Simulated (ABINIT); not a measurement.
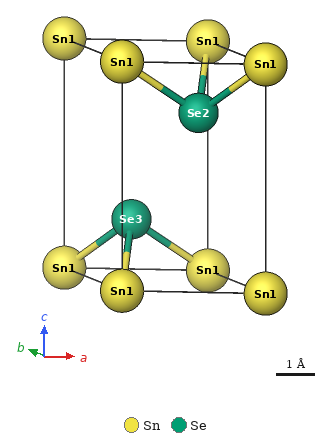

The structure (ball-and-stick view of the cell of the calculation, seen slightly off an axis; atoms are numbered from 1 in the order of the input). An atom can appear more than once, as a periodic image.

# Dielectric calculation of SnSe2 (part 1 of 3)

The run: dielectric calculation of SnSe2 (3 atoms in the cell). Method and program: Kohn-Sham DFT of a periodic cell, LDA, PseudoDojo NC SR LDA v0.4.1 standard, no spin polarisation (ABINIT 10.8.3).

The structure derives from an entry of the Crystallography Open Database.

**Input file**
```
ndtset 3

pp_dirpath "./"
pseudos "Sn.upf, Se.upf"

acell 7.2017462609 7.2017462609 11.5953595007
rprim
     1.0000000000     0.0000000000     0.0000000000
    -0.5000000000     0.8660254038     0.0000000000
     0.0000000000     0.0000000000     1.0000000000
ntypat 2
znucl 50 34
natom 3
typat 1 2 2
xred
            0.0            0.0            0.0
            2/3            1/3   0.7510000000
            1/3            2/3   0.2490000000

ecut 40.0

ngkpt 4 4 4
nshiftk 1
shiftk 0.0 0.0 0.5

ixc 7

nband 23
occopt 1

nstep 80
diemac 6.0

prteig 0
prtebands 0
prtwf 0
prtden 0
prtpot 0

kptopt1 1
tolvrs1 1.0e-15
prtwf1 1

iscf2 -3
rfelfd2 2
rfdir2 1 1 1
getwfk2 1
kptopt2 2
nqpt2 1
qpt2 0.0 0.0 0.0
tolwfr2 1.0e-18
prtwf2 1

rfelfd3 3
rfdir3 1 1 1
getwfk3 1
getddk3 2
kptopt3 2
nqpt3 1
qpt3 0.0 0.0 0.0
tolvrs3 1.0e-9
```

**File mrgddb.in**
```
merged_DDB
SnSe2
2
runo_DS1_DDB
runo_DS3_DDB
```

**File anaddb.abi**
```
ddb_filepath "merged_DDB"
output_file "anaddb.abo"
outdata_prefix "ana"
asr 2
chneut 1
dipdip 1
dieflag 2
enunit 0
```

Run as:
```bash
mpirun --bind-to none -np 4 abinit run.abi > log 2>&1
mrgddb < mrgddb.in > mrgddb.log 2>&1
anaddb anaddb.abi > anaddb.log 2>&1
```

**The program's output**
```
.Version 10.8.3 of ABINIT
 DATASET    1 : space group P-3 m 1 (#164); Bravais hP (primitive hexag.)
================================================================================
 Values of the parameters that define the memory need for DATASET  1.
     intxc =       0    ionmov =       0      iscf =       7    lmnmax =       6
     lnmax =       6     mgfft =      72  mpssoang =       3    mqgrid =    3302
     natom =       3  nloc_mem =       1    nspden =       1   nspinor =       1
    nsppol =       1      nsym =      12    n1xccc =    2501    ntypat =       2
    occopt =       1   xclevel =       1
       mpw =        6310          nfft =      145800          nkpt =          10
================================================================================
================================================================================

 DATASET    2 : space group P-3 m 1 (#164); Bravais hP (primitive hexag.)
================================================================================
 Values of the parameters that define the memory need for DATASET  2 (RF).
     intxc =       0      iscf =      -3    lmnmax =       6     lnmax =       6
     mgfft =      72  mpssoang =       3    mqgrid =    3302     natom =       3
  nloc_mem =       1    nspden =       1   nspinor =       1    nsppol =       1
      nsym =      12    n1xccc =    2501    ntypat =       2    occopt =       1
   xclevel =       1
      nfft =      145800          nkpt =          32
================================================================================
================================================================================

 DATASET    3 : space group P-3 m 1 (#164); Bravais hP (primitive hexag.)
================================================================================
 Values of the parameters that define the memory need for DATASET  3 (RF).
     intxc =       0      iscf =       7    lmnmax =       6     lnmax =       6
     mgfft =      72  mpssoang =       3    mqgrid =    3302     natom =       3
  nloc_mem =       1    nspden =       1   nspinor =       1    nsppol =       1
      nsym =      12    n1xccc =    2501    ntypat =       2    occopt =       1
   xclevel =       1
      nfft =      145800          nkpt =          32
================================================================================
================================================================================

--------------------------------------------------------------------------------
------------- Echo of variables that govern the present computation ------------
--------------------------------------------------------------------------------
 -outvars: echo values of preprocessed input variables --------
            acell      7.2017462609E+00  7.2017462609E+00  1.1595359501E+01 Bohr
              amu      1.18710000E+02  7.89600000E+01
           diemac      6.00000000E+00
             ecut      4.00000000E+01 Hartree
           getddk1          0
           getddk2          0
           getddk3          2
           getwfk1          0
           getwfk2          1
           getwfk3          1
             iscf1          7
             iscf2         -3
             iscf3          7
              ixc           7
           jdtset        1    2    3
           kptopt1          1
           kptopt2          2
           kptopt3          2
         kptrlatt        4    0    0      0    4    0      0    0    4
          kptrlen      2.88069850E+01
            natom           3
            nband1         23
            nband2         23
            nband3         23
           ndtset           3
            ngfft          45      45      72
             nkpt1         10
             nkpt2         32
             nkpt3         32
             nqpt1          0
             nqpt2          1
             nqpt3          1
            nstep          80
             nsym          12
           ntypat           2
        optdriver1          0
        optdriver2          1
        optdriver3          1
           prtden           0
        prtebands           0
           prteig           0
            prtwf1          1
            prtwf2          1
            prtwf3          0
           rfelfd1          0
           rfelfd2          2
           rfelfd3          3
            rprim      1.0000000000E+00  0.0000000000E+00  0.0000000000E+00
                      -5.0000000000E-01  8.6602540380E-01  0.0000000000E+00
                       0.0000000000E+00  0.0000000000E+00  1.0000000000E+00
           shiftk      0.00000000E+00  0.00000000E+00  5.00000000E-01
          spgroup         164
           tolvrs1     1.00000000E-15
           tolvrs2     0.00000000E+00
           tolvrs3     1.00000000E-09
           tolwfr1     0.00000000E+00
           tolwfr2     1.00000000E-18
           tolwfr3     0.00000000E+00
            typat      1  2  2
           xangst      0.0000000000E+00  0.0000000000E+00  0.0000000000E+00
                       1.9054999987E+00  1.1001409372E+00  4.6081359969E+00
                      -7.0517665732E-17  2.2002818744E+00  1.5278639990E+00
            xcart      0.0000000000E+00  0.0000000000E+00  0.0000000000E+00
                       3.6008731304E+00  2.0789650712E+00  8.7081149850E+00
                      -1.3325907527E-16  4.1579301424E+00  2.8872445157E+00
             xred      0.0000000000E+00  0.0000000000E+00  0.0000000000E+00
                       6.6666666667E-01  3.3333333333E-01  7.5100000000E-01
                       3.3333333333E-01  6.6666666667E-01  2.4900000000E-01
            znucl       50.00000   34.00000

================================================================================

 chkinp: Checking input parameters for consistency, jdtset=   1.

 chkinp: Checking input parameters for consistency, jdtset=   2.

 chkinp: Checking input parameters for consistency, jdtset=   3.

================================================================================
== DATASET  1 ==================================================================

--- !DatasetInfo
iteration_state: {dtset: 1, }
dimensions: {natom: 3, nkpt: 10, mband: 23, nsppol: 1, nspinor: 1, nspden: 1, mpw: 6310, }
cutoff_energies: {ecut:  40.0, pawecutdg:  -1.0, }
electrons: {nelect:   4.60000000E+01, charge:   0.00000000E+00, occopt:   1.00000000E+00, tsmear:   1.00000000E-02, }
meta: {optdriver: 0, ionmov: 0, optcell: 0, iscf: 7, paral_kgb: 0, }
...

 Exchange-correlation functional for the present dataset will be:
  LDA: Perdew-Wang 92 LSD fit to Ceperley-Alder data - ixc=7
  J.P.Perdew and Y.Wang, PRB 45, 13244 (1992)

 Real(R)+Recip(G) space primitive vectors, cartesian coordinates (Bohr,Bohr^-1):
 R(1)=  7.2017463  0.0000000  0.0000000  G(1)=  0.1388552  0.0801681  0.0000000
 R(2)= -3.6008731  6.2368952  0.0000000  G(2)=  0.0000000  0.1603362  0.0000000
 R(3)=  0.0000000  0.0000000 11.5953595  G(3)=  0.0000000  0.0000000  0.0862414
 Unit cell volume ucvol=  5.2082339E+02 bohr^3
 Angles (23,13,12)=  9.00000000E+01  9.00000000E+01  1.20000000E+02 degrees

 getcut: wavevector=  0.0000  0.0000  0.0000  ngfft=  45  45  72
         ecut(hartree)=     40.000   => boxcut(ratio)=   2.14595

--- Pseudopotential description ------------------------------------------------
- pspini: atom type   1  psp file is ./Sn.upf
  50.00000  14.00000  180309                  znucl, zion, pspdat
12 -1012 2 -1 1608                            pspcod,pspxc,lmax,lloc,mmax
     nproj     2     2     2

- pspini: atom type   2  psp file is ./Se.upf
  34.00000  16.00000  180309                  znucl, zion, pspdat
12 -1012 2 -1 1198                            pspcod,pspxc,lmax,lloc,mmax
     nproj     2     2     2

   4.10480650E+03                                ecore*ucvol(ha*bohr**3)
--------------------------------------------------------------------------------

================================================================================

--- !BeginCycle
iteration_state: {dtset: 1, }
solver: {iscf: 7, nstep: 80, nline: 4, wfoptalg: 0, }
tolerances: {tolvrs: 1.00E-15, }
...

     iter   Etot(hartree)      deltaE(h)  residm     vres2
 ETOT  1  -315.26542375049    -3.153E+02 1.144E+00 1.058E+03
 ETOT  2  -320.80588602427    -5.540E+00 5.286E-02 1.130E+03
 ETOT  3  -320.94359708144    -1.377E-01 2.633E-02 2.546E+02
 ETOT  4  -320.96445119681    -2.085E-02 1.529E-03 6.042E+01
 ETOT  5  -320.97152984833    -7.079E-03 7.520E-04 5.779E-01
 ETOT  6  -320.97159545527    -6.561E-05 3.281E-05 1.647E-01
 ETOT  7  -320.97162011483    -2.466E-05 1.469E-05 8.379E-03
 ETOT  8  -320.97162228927    -2.174E-06 1.082E-06 6.457E-04
 ETOT  9  -320.97162256069    -2.714E-07 3.590E-07 4.170E-05
 ETOT 10  -320.97162259986    -3.917E-08 3.508E-08 9.252E-08
 ETOT 11  -320.97162260588    -6.023E-09 9.231E-09 7.070E-09
 ETOT 12  -320.97162260693    -1.054E-09 1.121E-09 8.861E-10
 ETOT 13  -320.97162260714    -2.041E-10 2.987E-10 1.657E-10
 ETOT 14  -320.97162260716    -2.552E-11 3.671E-11 6.183E-12
 ETOT 15  -320.97162260717    -1.017E-11 9.909E-12 8.792E-12
 ETOT 16  -320.97162260718    -4.206E-12 1.222E-12 3.155E-13
 ETOT 17  -320.97162260717     3.297E-12 3.320E-13 4.428E-13
 ETOT 18  -320.97162260717     1.478E-12 4.151E-14 3.929E-15
 ETOT 19  -320.97162260718    -3.638E-12 1.146E-14 9.017E-16

 At SCF step   19       vres2   =  9.02E-16 < tolvrs=  1.00E-15 =>converged.

 Cartesian components of stress tensor (hartree/bohr^3)
  sigma(1 1)= -4.04699055E-05  sigma(3 2)=  0.00000000E+00
  sigma(2 2)= -4.04699060E-05  sigma(3 1)=  0.00000000E+00
  sigma(3 3)= -3.88376572E-05  sigma(2 1)=  0.00000000E+00

--- !ResultsGS
iteration_state: {dtset: 1, }
comment   : Summary of ground state results
lattice_vectors:
- [  7.2017463,   0.0000000,   0.0000000, ]
- [ -3.6008731,   6.2368952,   0.0000000, ]
- [  0.0000000,   0.0000000,  11.5953595, ]
lattice_lengths: [   7.20175,    7.20175,   11.59536, ]
lattice_angles: [ 90.000,  90.000, 120.000, ] # degrees, (23, 13, 12)
lattice_volume:   5.2082339E+02
convergence: {deltae: -3.638E-12, res2:  9.017E-16, residm:  1.146E-14, diffor: null, }
etotal    :  -3.20971623E+02
entropy   :   0.00000000E+00
fermie    :   1.29600516E-01
cartesian_stress_tensor: # hartree/bohr^3
- [ -4.04699055E-05,   0.00000000E+00,   0.00000000E+00, ]
- [  0.00000000E+00,  -4.04699060E-05,   0.00000000E+00, ]
- [  0.00000000E+00,   0.00000000E+00,  -3.88376572E-05, ]
pressure_GPa:   1.1747E+00
xred      :
- [  0.0000E+00,   0.0000E+00,   0.0000E+00, Sn]
- [  6.6667E-01,   3.3333E-01,   7.5100E-01, Se]
- [  3.3333E-01,   6.6667E-01,   2.4900E-01, Se]
cartesian_forces: # hartree/bohr
- [ -1.99406838E-28,  -1.15127592E-28,   5.78241159E-19, ]
- [  9.97034192E-29,   7.48329347E-28,  -8.17712419E-03, ]
- [  9.97034192E-29,  -6.33201755E-28,   8.17712419E-03, ]
force_length_stats: {min:   5.78241159E-19, max:   8.17712419E-03, mean:   5.45141613E-03, }
...

 Integrated electronic density in atomic spheres:
 ------------------------------------------------
 Atom  Sphere_radius  Integrated_density
    1        2.00000         10.50645914
    2        2.00000         13.23954066
    3        2.00000         13.23954066
================================================================================

 ----iterations are completed or convergence reached----
```
